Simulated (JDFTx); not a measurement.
# BiClO: band-structure run

BiClO (6 atoms in the cell), computed with Kohn-Sham DFT of a periodic cell, PBEsol, PseudoDojo-SR-PBEsol-0.4.1-standard, no spin polarisation (JDFTx 1.7.0 (patched build)).

The structure derives from an entry of the Crystallography Open Database.

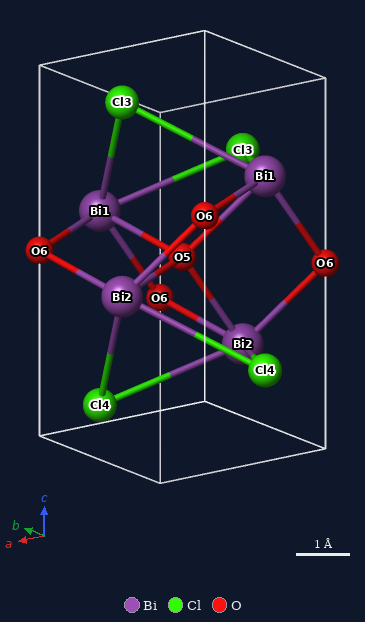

*The input geometry (ball-and-stick view of the cell of the calculation, seen at an oblique angle; atoms are numbered from 1 in the order of the input). An atom can appear more than once, as a periodic image.*

Input:
```
lattice \
    3.8855100000     0.0000000000     0.0000000000 \
    0.0000000000     3.8855100000     0.0000000000 \
    0.0000000000     0.0000000000     7.3489000000
latt-scale 1.889726124626 1.889726124626 1.889726124626
coords-type Lattice
ion Bi     0.0000000000     0.5000000000     0.6709600000 1
ion Bi     0.5000000000     0.0000000000     0.3290400000 1
ion Cl     0.5000000000     0.0000000000     0.8528000000 1
ion Cl     0.0000000000     0.5000000000     0.1472000000 1
ion O      0.5000000000     0.5000000000     0.5000000000 1
ion O      0.0000000000     0.0000000000     0.5000000000 1

ion-species pseudo/Bi.upf
ion-species pseudo/Cl.upf
ion-species pseudo/O.upf
elec-cutoff 42 336
elec-ex-corr gga-PBEsol
elec-smearing Fermi 0.0018374661
elec-n-bands 37
electronic-minimize nIterations 30 energyDiffThreshold 1e-06
davidson-band-ratio 1.3
forces-output-coords Cartesian
include path.kpoints
symmetries none
fix-electron-density run.$VAR

dump-name bands.$VAR
dump End Ecomponents EigStats BandEigs Kpoints Forces
```

File path.kpoints:
```
kpoint +0.0000000000 +0.0000000000 +0.0000000000 0.020000000000
kpoint +0.0000000000 +0.1000000000 +0.0000000000 0.020000000000
kpoint +0.0000000000 +0.2000000000 +0.0000000000 0.020000000000
kpoint +0.0000000000 +0.3000000000 +0.0000000000 0.020000000000
kpoint +0.0000000000 +0.4000000000 +0.0000000000 0.020000000000
kpoint +0.0000000000 +0.5000000000 +0.0000000000 0.020000000000
kpoint +0.1000000000 +0.5000000000 +0.0000000000 0.020000000000
kpoint +0.2000000000 +0.5000000000 +0.0000000000 0.020000000000
kpoint +0.3000000000 +0.5000000000 +0.0000000000 0.020000000000
kpoint +0.4000000000 +0.5000000000 +0.0000000000 0.020000000000
kpoint +0.5000000000 +0.5000000000 +0.0000000000 0.020000000000
kpoint +0.4375000000 +0.4375000000 +0.0000000000 0.020000000000
kpoint +0.3750000000 +0.3750000000 +0.0000000000 0.020000000000
kpoint +0.3125000000 +0.3125000000 +0.0000000000 0.020000000000
kpoint +0.2500000000 +0.2500000000 +0.0000000000 0.020000000000
kpoint +0.1875000000 +0.1875000000 +0.0000000000 0.020000000000
kpoint +0.1250000000 +0.1250000000 +0.0000000000 0.020000000000
kpoint +0.0625000000 +0.0625000000 +0.0000000000 0.020000000000
kpoint +0.0000000000 +0.0000000000 +0.0000000000 0.020000000000
kpoint +0.0000000000 +0.0000000000 +0.2500000000 0.020000000000
kpoint +0.0000000000 +0.0000000000 +0.5000000000 0.020000000000
kpoint +0.0000000000 +0.0833333333 +0.5000000000 0.020000000000
kpoint +0.0000000000 +0.1666666667 +0.5000000000 0.020000000000
kpoint +0.0000000000 +0.2500000000 +0.5000000000 0.020000000000
kpoint +0.0000000000 +0.3333333333 +0.5000000000 0.020000000000
kpoint +0.0000000000 +0.4166666667 +0.5000000000 0.020000000000
kpoint +0.0000000000 +0.5000000000 +0.5000000000 0.020000000000
kpoint +0.0833333333 +0.5000000000 +0.5000000000 0.020000000000
kpoint +0.1666666667 +0.5000000000 +0.5000000000 0.020000000000
kpoint +0.2500000000 +0.5000000000 +0.5000000000 0.020000000000
kpoint +0.3333333333 +0.5000000000 +0.5000000000 0.020000000000
kpoint +0.4166666667 +0.5000000000 +0.5000000000 0.020000000000
kpoint +0.5000000000 +0.5000000000 +0.5000000000 0.020000000000
kpoint +0.4444444444 +0.4444444444 +0.5000000000 0.020000000000
kpoint +0.3888888889 +0.3888888889 +0.5000000000 0.020000000000
kpoint +0.3333333333 +0.3333333333 +0.5000000000 0.020000000000
kpoint +0.2777777778 +0.2777777778 +0.5000000000 0.020000000000
kpoint +0.2222222222 +0.2222222222 +0.5000000000 0.020000000000
kpoint +0.1666666667 +0.1666666667 +0.5000000000 0.020000000000
kpoint +0.1111111111 +0.1111111111 +0.5000000000 0.020000000000
kpoint +0.0555555556 +0.0555555556 +0.5000000000 0.020000000000
kpoint +0.0000000000 +0.0000000000 +0.5000000000 0.020000000000
kpoint +0.0000000000 +0.5000000000 +0.0000000000 0.020000000000
kpoint +0.0000000000 +0.5000000000 +0.1666666667 0.020000000000
kpoint +0.0000000000 +0.5000000000 +0.3333333333 0.020000000000
kpoint +0.0000000000 +0.5000000000 +0.5000000000 0.020000000000
kpoint +0.5000000000 +0.5000000000 +0.0000000000 0.020000000000
kpoint +0.5000000000 +0.5000000000 +0.1666666667 0.020000000000
kpoint +0.5000000000 +0.5000000000 +0.3333333333 0.020000000000
kpoint +0.5000000000 +0.5000000000 +0.5000000000 0.020000000000
```

Run as:
```bash
jdftx -c 2 -i bands.in -o bands.out
```

Output:
```
*************** JDFTx 1.7.0 (patched build) ***************

Input parsed successfully to the following command list (including defaults):
[... the input with its defaults ...]

---------- Initializing the Grid ----------
R =
[      7.34255            0            0  ]
[            0      7.34255            0  ]
[            0            0      13.8874  ]
unit cell volume = 748.712
G =
[   0.855723          0          0  ]
[          0   0.855723          0  ]
[          0          0   0.452438  ]
Minimum fftbox size, Smin = [  64  64  116  ]
Chosen fftbox size, S = [  64  64  120  ]

---------- Initializing tighter grid for wavefunction operations ----------
R =
[      7.34255            0            0  ]
[            0      7.34255            0  ]
[            0            0      13.8874  ]
unit cell volume = 748.712
G =
[   0.855723          0          0  ]
[          0   0.855723          0  ]
[          0          0   0.452438  ]
Minimum fftbox size, Smin = [  44  44  84  ]
Chosen fftbox size, S = [  48  48  84  ]

---------- Exchange Correlation functional ----------
Initalized PBEsol GGA exchange.
Initalized PBEsol GGA correlation.

---------- Setting up pseudopotentials ----------
Width of ionic core gaussian charges (only for fluid interactions / plotting) set to 0

Reading pseudopotential file 'pseudo/Bi.upf':
  'Bi' pseudopotential, 'PBESOL' functional
  Generated using ONCVPSP code by D. R. Hamann
  15 valence electrons, 3 orbitals, 6 projectors, 1001 radial grid points, with lMax = 2
    5D    l: 2   occupation: 10.0   eigenvalue: -0.994461
    6S    l: 0   occupation:  2.0   eigenvalue: -0.534159
    6P    l: 1   occupation:  3.0   eigenvalue: -0.168956
  Core radius for overlap checks: 2.37 bohrs.

Reading pseudopotential file 'pseudo/Cl.upf':
  'Cl' pseudopotential, 'PBESOL' functional
  Generated using ONCVPSP code by D. R. Hamann
  7 valence electrons, 2 orbitals, 6 projectors, 1001 radial grid points, with lMax = 2
    3S    l: 0   occupation:  2.0   eigenvalue: -0.757712
    3P    l: 1   occupation:  5.0   eigenvalue: -0.314633
  Core radius for overlap checks: 1.71 bohrs.

Reading pseudopotential file 'pseudo/O.upf':
  'O' pseudopotential, 'PBESOL' functional
  Generated using ONCVPSP code by D. R. Hamann
  6 valence electrons, 2 orbitals, 5 projectors, 936 radial grid points, with lMax = 2
    2S    l: 0   occupation:  2.0   eigenvalue: -0.874950
    2P    l: 1   occupation:  4.0   eigenvalue: -0.329796
  Core radius for overlap checks: 1.39 bohrs.

Initialized 3 species with 6 total atoms.

Folded 50 k-points by 1x1x1 to 50 k-points.

---------- Setting up k-points, bands, fillings ----------
No reducable k-points.
Computing the number of bands and number of electrons
Calculating initial fillings.
nElectrons:  56.000000   nBands: 37   nStates: 50

----- Setting up reduced wavefunction bases (one per k-point) -----
average nbasis = 9733.580 , ideal nbasis = 9733.812

---------- Setting up ewald sum ----------
Optimum gaussian width for ewald sums = 2.687344 bohr.
Real space sum over 847 unit cells with max indices [  5  5  3  ]
Reciprocal space sum over 3211 terms with max indices [  6  6  9  ]

---------- Allocating electronic variables ----------
Reading n from file 'run.n' ... done
Initializing wave functions:  linear combination of atomic orbitals
Note: number of bands (37) exceeds available atomic orbitals (34)

----------- Band structure minimization -------------
Minimization will be done independently for each quantum number.

---- Minimization of quantum number:     0  [ +0.0000000 +0.0000000 +0.0000000 ]  0.040000000 ----
BandDavidson: Iter:   0  Eband: +0.090151382018080
BandDavidson: Iter:   1  Eband: +0.058790534361315  dEband: -3.136085e-02
BandDavidson: Iter:   2  Eband: +0.053603577342089  dEband: -5.186957e-03
BandDavidson: Iter:   3  Eband: +0.052301008599746  dEband: -1.302569e-03
[... 868 lines of inner loops ...]
BandDavidson: Iter:  11  Eband: +0.053945162297667  dEband: -1.000173e-06
BandDavidson: Iter:  12  Eband: +0.053944642434271  dEband: -5.198634e-07
BandDavidson: Converged (dEband<1.000000e-06)
	FillingsUpdate:  mu: +0.338465916  nElectrons: 56.000000

Dumping 'bands.eigStats' ...
	eMin: -0.510901 at state 0 ( [ +0.000000 +0.000000 +0.000000 ] spin 0 )
	HOMO: +0.291223 at state 25 ( [ +0.000000 +0.416667 +0.500000 ] spin 0 )
	mu  : +0.338466
	LUMO: +0.383335 at state 20 ( [ +0.000000 +0.000000 +0.500000 ] spin 0 )
	eMax: +0.699055 at state 30 ( [ +0.333333 +0.500000 +0.500000 ] spin 0 )
	HOMO-LUMO gap: +0.092112
	Optical gap  : +0.106444 at state 20 ( [ +0.000000 +0.000000 +0.500000 ] spin 0 )
Done!
```

Results in brief:

| quantity | value |
| --- | --- |
| outcome | converged |
| space group (tolerance 0.01 Å) | P4/nmm (129) |
| electrons treated | 56 |
| gap on the band path | 2.51 eV |
| hardware | 2 threads of Arm Neoverse V1, 24 GiB of memory available, shared host |
| wall time | 2.5 min (CPU time 4.6 min) |
| peak memory | 0.4 GiB |

Remarks:

Points of doubt noted for this run: coarse mesh. Spin–orbit coupling is left out, which matters for Bi. The k-point mesh is coarse for a cell of this size, so the results may not be converged.
